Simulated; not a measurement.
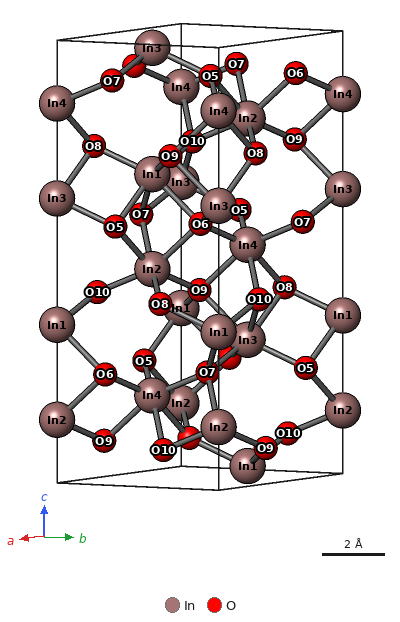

*The structure as given in the input (ball-and-stick view of the cell 3 times as large as that of the calculation, set on its symmetry axes, seen at an oblique angle; atoms are numbered from 1 in the order of the input).*

Near neighbours in the crystal (not all of them lie inside the picture): In has 6 O at 2.12 to 2.26 Å; O has 4 In at 2.12 to 2.26 Å.

**Geometry relaxation, with input and output: In2O3 (part 1 of 2)**

The run: geometry relaxation of In2O3 (10 atoms in the cell). Method and program: DFT PBE, scalar-relativistic, plane waves, PAW, PAW set soft_1, no spin polarisation.

The structure derives from an entry of the Crystallography Open Database. Figures and captions count atoms from 1; the log counts them from 0 in places.

## What the program printed
```
Engine: dft, x86_64-unknown-linux-gnu
Pseudopotentials: kind: paw
Pseudopotential: In, paw, valence charge 13, recommended cutoff 420 eV (normal), [file]
Pseudopotential: O, paw, valence charge 6, recommended cutoff 420 eV (normal), [file]
Functional definition: PBE
  parameter kappa = 0.804
  parameter beta = 0.06672455060314922
  exchange = pbe_x(kappa = kappa, mu = beta*pi^2/3)
  correlation = pbe_c(beta = beta)
Crystal: 10 atoms, lattice volume = 126.109 Å³
Basis set: ecut = 420 eV, 2453 PW (Γ), exchange–correlation on 80×80×80 points (8 copies of the dense FFT grid, shifted against one another)
Bands: 54, of which v1, the nominal top of the filled ones, is band 44 counted from 1 (43 counted from 0)
Symmetry: 12 space group operations
Space group: R-3c (ITA 167), of the structure as read, at distance tolerance 5.0e-5 Å
k-points: 32 of 216
Non-local potential: In, projectors of the file, l = 0: 2, l = 1: 2, l = 2: 2, l = 3: 1
Non-local potential: O, projectors of the file, l = 0: 2, l = 1: 2, l = 2: 1
PAW form: soft (Blöchl's): semilocal exchange-correlation on the pseudo side does not see the compensation charge
PAW one-centre angular grid: In, 590 points (default); XC on 64 Gauss nodes
PAW one-centre angular grid: O, 110 points (default); XC on 64 Gauss nodes
Initial density: superposition of atomic densities (chi_scale 0.1, normalization cell, long waves kept (reshape's long-wave potential 0.00 eV rms))
Initial wavefunctions: pseudopotential atomic-orbital guess
Functional: x = pbe(κ = 0.804, μ = 0.2195149727645171), c = pbe(β = 0.06672455060314922)
SCF iter   1: F=—  HF=-25797.658693 eV  |F-HF|=—  |Δ(HF+E_count)|=         —  Δρ=6.68e-2  dr2=4.10e0  ethr=3.10e-3  ⟨swp⟩=6.0  Hψ=6487  notcnv=0  defer=12
preconditioner: auto → Resta (q_TF=auto, 2.569 Å⁻¹)  ε∞=4.4  [insulator: Δε(μ)=1.492 eV  Ē_g=16.901 eV  σ=0.100 eV  W_gap=1.00  n_scr=32 (ndim 8)  ℏωp=31.0 eV  f_vac=0.000  D(μ)=0.00/eV (n_scr^D=0)  ε∞_Penn≈4.4]
SCF iter   2: F=—  HF=-25796.857925 eV  |F-HF|=—  |Δ(HF+E_count)|=   8.01e-1  Δρ=3.35e-2  dr2=1.14e0  ethr=3.10e-3  ⟨swp⟩=3.0  Hψ=2842  notcnv=0  defer=148
SCF iter   3: F=—  HF=-25796.594112 eV  |F-HF|=—  |Δ(HF+E_count)|=   2.64e-1  Δρ=5.25e-3  dr2=3.72e-2  ethr=1.30e-3  ⟨swp⟩=3.0  Hψ=3151  notcnv=0  defer=148
SCF iter   4: F=—  HF=-25796.601602 eV  |F-HF|=—  |Δ(HF+E_count)|=   7.49e-3  Δρ=1.46e-3  dr2=3.06e-3  ethr=4.23e-5  ⟨swp⟩=2.0  Hψ=2988  notcnv=0  defer=148
SCF iter   5: F=—  HF=-25796.604447 eV  |F-HF|=—  |Δ(HF+E_count)|=   2.85e-3  Δρ=2.66e-4  dr2=1.15e-4  ethr=3.47e-6  ⟨swp⟩=2.0  Hψ=2644  notcnv=0  defer=148
SCF iter   6: F=—  HF=-25796.604586 eV  |F-HF|=—  |Δ(HF+E_count)|=   1.39e-4  Δρ=9.06e-5  dr2=1.08e-5  ethr=1.31e-7  ⟨swp⟩=2.6  Hψ=2945  notcnv=0  defer=148
SCF iter   7: F=—  HF=-25796.604611 eV  |F-HF|=—  |Δ(HF+E_count)|=   2.46e-5  Δρ=1.75e-5  dr2=4.43e-7  ethr=1.23e-8  ⟨swp⟩=2.0  Hψ=3115  notcnv=0  defer=148
SCF iter   8: F=-25796.604611 eV  HF=-25796.604611 eV  |F-HF|=2.76e-8  |Δ(HF+E_count)|=   5.52e-7  Δρ=4.03e-6  dr2=2.17e-8  ethr=1.14e-10  ⟨swp⟩=10.6  Hψ=8580  notcnv=0
SCF 1 converged in 8 iterations: F = -25796.604611 eV  dr2 = 2.17e-8
  greatest PAW one-centre occupation: 0.990 electrons in one spin orbital (limit 2), on the In atom at site 2 (counted from 0), in its partial waves of l = 2
relax step   1: F+E_penalty+E_count = -25796.60461144 eV  Δ(F+E_penalty+E_count) = +0.000e0 eV  max|allowed force component| = 1.308e-1 eV/Å  Δτ_max = 0.0000 Å  P = +8.433 GPa  Ω = 126.109 Å³  (8 SCF iters, dr2 threshold 1.00e-7 eV, accepted)
Crystal: 10 atoms, lattice volume = 132.541 Å³
Basis set: ecut = 420 eV, 2615 PW (Γ), exchange–correlation on 80×80×80 points (8 copies of the dense FFT grid, shifted against one another)
Initial density: handed on by an earlier stage of this run
Initial wavefunctions: those handed on with the density
iter 1 solved again at ethr=7.60e-5 eV; its pass at ethr=3.10e-3 eV (dr2=6.69e-2 eV) is discarded
SCF iter   1: F=—  HF=-25796.761224 eV  |F-HF|=—  |Δ(HF+E_count)|=         —  Δρ=7.71e-3  dr2=6.66e-2  ethr=7.60e-5  ⟨swp⟩=1.2  Hψ=8863  notcnv=0
preconditioner: auto → Resta (q_TF=auto, 2.548 Å⁻¹)  ε∞=4.6  [insulator: Δε(μ)=0.911 eV  Ē_g=15.968 eV  σ=0.100 eV  W_gap=1.00  n_scr=32 (ndim 8)  ℏωp=30.3 eV  f_vac=0.029  D(μ)=0.00/eV (n_scr^D=0)  ε∞_Penn≈4.6]
SCF iter   2: F=—  HF=-25796.744784 eV  |F-HF|=—  |Δ(HF+E_count)|=   1.64e-2  Δρ=2.02e-3  dr2=5.28e-3  ethr=7.57e-5  ⟨swp⟩=2.0  Hψ=2728  notcnv=0
SCF iter   3: F=—  HF=-25796.744387 eV  |F-HF|=—  |Δ(HF+E_count)|=   3.96e-4  Δρ=1.04e-3  dr2=1.76e-3  ethr=6.00e-6  ⟨swp⟩=2.0  Hψ=2924  notcnv=0
SCF iter   4: F=—  HF=-25796.744615 eV  |F-HF|=—  |Δ(HF+E_count)|=   2.27e-4  Δρ=2.60e-4  dr2=1.20e-4  ethr=2.00e-6  ⟨swp⟩=2.7  Hψ=3211  notcnv=0
SCF iter   5: F=—  HF=-25796.744712 eV  |F-HF|=—  |Δ(HF+E_count)|=   9.73e-5  Δρ=7.24e-5  dr2=6.93e-6  ethr=1.37e-7  ⟨swp⟩=2.9  Hψ=3459  notcnv=0
SCF iter   6: F=-25796.744723 eV  HF=-25796.744723 eV  |F-HF|=4.52e-7  |Δ(HF+E_count)|=   1.08e-5  Δρ=1.36e-5  dr2=3.09e-7  ethr=1.14e-9  ⟨swp⟩=6.7  Hψ=7804  notcnv=0
SCF 2 converged in 6 iterations: F = -25796.744723 eV  dr2 = 3.09e-7
  greatest PAW one-centre occupation: 0.989 electrons in one spin orbital (limit 2), on the In atom at site 3 (counted from 0), in its partial waves of l = 2
relax step   2: F+E_penalty+E_count = -25796.74472329 eV  Δ(F+E_penalty+E_count) = -1.401e-1 eV  max|allowed force component| = 1.017e-1 eV/Å  Δτ_max = 0.0075 Å  P = -0.406 GPa  Ω = 132.541 Å³  energy of the carried Pulay correction = -1.376e-2 eV  (6 SCF iters, dr2 threshold 1.00e-6 eV, accepted)
Crystal: 10 atoms, lattice volume = 132.224 Å³
Basis set: ecut = 420 eV, 2603 PW (Γ), exchange–correlation on 80×80×80 points (8 copies of the dense FFT grid, shifted against one another)
iter 1 solved again at ethr=8.88e-7 eV; its pass at ethr=3.10e-3 eV (dr2=7.81e-4 eV) is discarded
SCF iter   1: F=—  HF=-25796.746920 eV  |F-HF|=—  |Δ(HF+E_count)|=         —  Δρ=9.62e-4  dr2=8.02e-4  ethr=8.88e-7  ⟨swp⟩=2.5  Hψ=8350  notcnv=0
preconditioner: auto → Resta (q_TF=auto, 2.549 Å⁻¹)  ε∞=4.6  [insulator: Δε(μ)=0.976 eV  Ē_g=16.023 eV  σ=0.100 eV  W_gap=1.00  n_scr=32 (ndim 8)  ℏωp=30.3 eV  f_vac=0.024  D(μ)=0.00/eV (n_scr^D=0)  ε∞_Penn≈4.6]
SCF iter   2: F=—  HF=-25796.746717 eV  |F-HF|=—  |Δ(HF+E_count)|=   2.03e-4  Δρ=4.12e-4  dr2=1.34e-4  ethr=8.88e-7  ⟨swp⟩=2.6  Hψ=2985  notcnv=0
SCF iter   3: F=—  HF=-25796.746706 eV  |F-HF|=—  |Δ(HF+E_count)|=   1.09e-5  Δρ=1.22e-4  dr2=1.49e-5  ethr=1.52e-7  ⟨swp⟩=2.0  Hψ=2516  notcnv=0
SCF iter   4: F=—  HF=-25796.746709 eV  |F-HF|=—  |Δ(HF+E_count)|=   3.49e-6  Δρ=5.53e-5  dr2=3.32e-6  ethr=1.70e-8  ⟨swp⟩=2.0  Hψ=2338  notcnv=0
SCF iter   5: F=-25796.746710 eV  HF=-25796.746710 eV  |F-HF|=1.15e-7  |Δ(HF+E_count)|=   6.86e-7  Δρ=1.04e-5  dr2=1.45e-7  ethr=1.14e-9  ⟨swp⟩=5.8  Hψ=6886  notcnv=0
SCF 3 converged in 5 iterations: F = -25796.746710 eV  dr2 = 1.45e-7
  greatest PAW one-centre occupation: 0.989 electrons in one spin orbital (limit 2), on the In atom at site 2 (counted from 0), in its partial waves of l = 2
relax step   3: F+E_penalty+E_count = -25796.74671013 eV  Δ(F+E_penalty+E_count) = -1.987e-3 eV  max|allowed force component| = 5.731e-2 eV/Å  Δτ_max = 0.0040 Å  P = -0.098 GPa  Ω = 132.224 Å³  energy of the carried Pulay correction = -1.310e-2 eV  (5 SCF iters, dr2 threshold 1.00e-6 eV, accepted)
Crystal: 10 atoms, lattice volume = 132.200 Å³
iter 1 solved again at ethr=5.16e-7 eV; its pass at ethr=3.10e-3 eV (dr2=4.54e-4 eV) is discarded
SCF iter   1: F=—  HF=-25796.747980 eV  |F-HF|=—  |Δ(HF+E_count)|=         —  Δρ=7.22e-4  dr2=4.79e-4  ethr=5.16e-7  ⟨swp⟩=2.2  Hψ=7255  notcnv=0
preconditioner: auto → Resta (q_TF=auto, 2.549 Å⁻¹)  ε∞=4.6  [insulator: Δε(μ)=0.979 eV  Ē_g=16.026 eV  σ=0.100 eV  W_gap=1.00  n_scr=32 (ndim 8)  ℏωp=30.3 eV  f_vac=0.025  D(μ)=0.00/eV (n_scr^D=0)  ε∞_Penn≈4.6]
SCF iter   2: F=—  HF=-25796.747866 eV  |F-HF|=—  |Δ(HF+E_count)|=   1.14e-4  Δρ=3.19e-4  dr2=8.40e-5  ethr=5.16e-7  ⟨swp⟩=2.0  Hψ=2380  notcnv=0
SCF iter   3: F=—  HF=-25796.747873 eV  |F-HF|=—  |Δ(HF+E_count)|=   7.02e-6  Δρ=7.47e-5  dr2=5.41e-6  ethr=9.54e-8  ⟨swp⟩=2.0  Hψ=2470  notcnv=0
SCF iter   4: F=—  HF=-25796.747875 eV  |F-HF|=—  |Δ(HF+E_count)|=   2.09e-6  Δρ=1.70e-5  dr2=2.80e-7  ethr=6.15e-9  ⟨swp⟩=2.6  Hψ=2978  notcnv=0
SCF iter   5: F=-25796.747875 eV  HF=-25796.747875 eV  |F-HF|=7.83e-8  |Δ(HF+E_count)|=   1.05e-7  Δρ=1.21e-5  dr2=1.39e-7  ethr=2.33e-10  ⟨swp⟩=5.6  Hψ=6625  notcnv=0
SCF 4 converged in 5 iterations: F = -25796.747875 eV  dr2 = 1.39e-7
relax step   4: F+E_penalty+E_count = -25796.74787532 eV  Δ(F+E_penalty+E_count) = -1.165e-3 eV  max|allowed force component| = 2.616e-2 eV/Å  Δτ_max = 0.0055 Å  P = -0.008 GPa  Ω = 132.200 Å³  energy of the carried Pulay correction = -1.305e-2 eV  (5 SCF iters, dr2 threshold 2.05e-7 eV, accepted)
Initial wavefunctions: pseudopotential atomic-orbital guess (no wavefunctions were taken with the density)
iter 1 solved again at ethr=4.48e-8 eV; its pass at ethr=3.10e-3 eV (dr2=3.94e-5 eV) is discarded
SCF iter   1: F=—  HF=-25796.764739 eV  |F-HF|=—  |Δ(HF+E_count)|=         —  Δρ=3.87e-4  dr2=2.70e-5  ethr=4.48e-8  ⟨swp⟩=3.4  Hψ=11586  notcnv=0
preconditioner: auto → Resta (q_TF=auto, 2.549 Å⁻¹)  ε∞=4.6  [insulator: Δε(μ)=0.979 eV  Ē_g=16.025 eV  σ=0.100 eV  W_gap=1.00  n_scr=32 (ndim 8)  ℏωp=30.3 eV  f_vac=0.025  D(μ)=0.00/eV (n_scr^D=0)  ε∞_Penn≈4.6]
SCF iter   2: F=—  HF=-25796.765067 eV  |F-HF|=—  |Δ(HF+E_count)|=   3.28e-4  Δρ=1.82e-4  dr2=6.91e-6  ethr=3.07e-8  ⟨swp⟩=2.0  Hψ=3096  notcnv=0
SCF iter   3: F=—  HF=-25796.765163 eV  |F-HF|=—  |Δ(HF+E_count)|=   9.64e-5  Δρ=7.26e-5  dr2=7.98e-7  ethr=7.85e-9  ⟨swp⟩=2.4  Hψ=2527  notcnv=0
SCF iter   4: F=-25796.765177 eV  HF=-25796.765177 eV  |F-HF|=1.05e-8  |Δ(HF+E_count)|=   1.41e-5  Δρ=3.02e-6  dr2=3.83e-9  ethr=1.14e-11  ⟨swp⟩=4.0  Hψ=7697  notcnv=0
SCF 5 converged in 4 iterations: F = -25796.765177 eV  dr2 = 3.83e-9
relax step   5: F+E_penalty+E_count = -25796.76517730 eV  Δ(F+E_penalty+E_count) = -1.730e-2 eV  max|allowed force component| = 2.623e-2 eV/Å  Δτ_max = 0.0000 Å  P = +0.219 GPa  Ω = 132.200 Å³  stress off target by 4.06e-1 GPa  SCF on the basis re-selected at this cell (its energy is not comparable with the rows above)  (4 SCF iters)
```

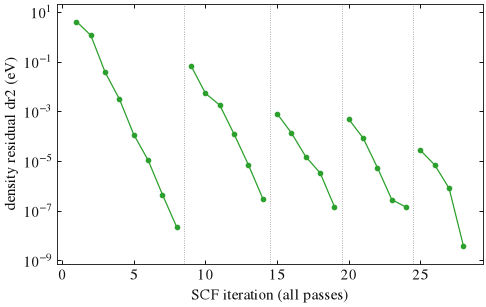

*Convergence of the self-consistent field: density residual dr2 against the SCF iteration. The dotted lines part the SCF passes of the relaxation: geometry steps, rejected trials and re-solves on a re-selected basis.*

The 5 passes take 4 to 8 iterations each, 28 in all.

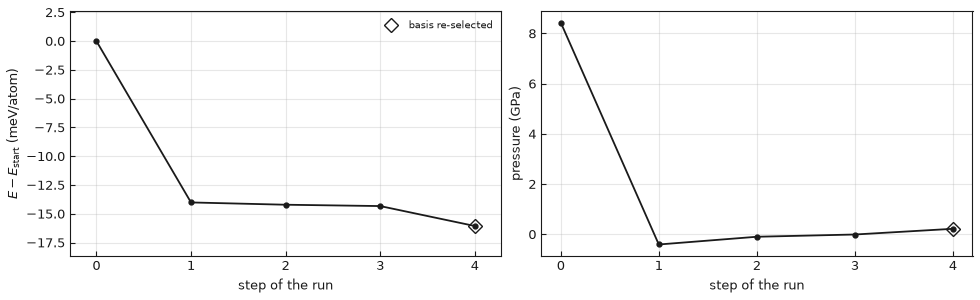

*Progress of the relaxation, step by step (the first geometry is step 0 here and step 1 in the log).*

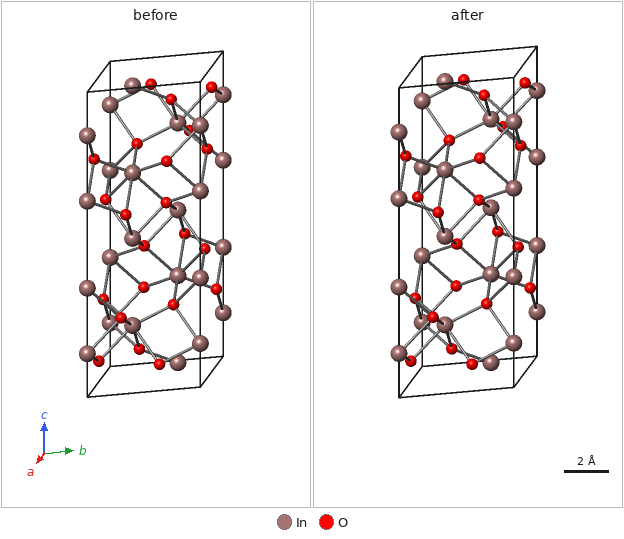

*Before (left) and after (right) the relaxation, at one scale (ball-and-stick view of the cell 3 times as large as that of the calculation, set on its symmetry axes, seen slightly off an axis).*

The energy falls by 14.3 meV per atom in 3 geometry steps. The largest force component goes from 0.13 to 0.026 eV/Å. Pressure: 8.43 GPa at the start and 0.22 GPa at the end. The largest moves relative to the cell, 0.009 Å, are those of O5, O6, O7, O8, O9 and O10. Largest moves by element: O 0.009 Å, In 0.002 Å. The drawn cell changes as follows: a = b 5.487 → 5.575 Å (+1.6 %), c 14.510 → 14.733 Å (+1.5 %); the volume changes by +4.8 %. Among the contacts that change: In1–O10 2.116 → 2.156 Å, In1–O5 2.258 → 2.285 Å. The space group stays R-3c (No. 167). A last SCF at the same geometry on a re-selected plane-wave basis shifts the energy by −1.7 meV per atom. (Atoms are counted from 1 in the order of the input.)

```
basis re-selected at this cell: Δ(F+E_penalty+E_count) = -1.730e-2 eV, ΔP = +0.227 GPa vs the last step (what re-selecting the basis moved, of the pressure what is left beyond the Pulay correction that the steps carried, after the strain that the cell walked since its last selection, with what the two solves' SCF thresholds leave and, on support functions, any second-order correction that the steps lacked; it is no measure of the basis error at this ecutwfc). This SCF's stress stands 4.06e-1 GPa from its target on what of the cell is left free (relax.cell.stress_tol is 5.00e-1 GPa) and its largest allowed force component is 2.62e-2 eV/Å (relax.f_tol is 5.00e-2 eV/Å): within both
SCF converged after 4 iterations
Free energy (F): -25796.765177 eV
Harris-Foulkes:  -25796.765177 eV  (|F-HF|=1.05e-8)
Internal energy: -25796.765177 eV  (E = F + TS)
E sigma→0 (E₀):  -25796.765177 eV
Fermi energy:    8.845480 eV
```

The PBE cell relaxation behind this (10 atoms in its input) needed 17 s of wall time on 4 threads of Intel Xeon Platinum 8175M (Skylake/Cascade Lake), with a peak memory of 0.65 GiB. Launch command: `dft run input.yaml --threads 4 --pin off --max-ram 8192MiB --backend cpu --events-out ev --progress --plain --runs-dir out`. The host was shared, and the program was a development build.
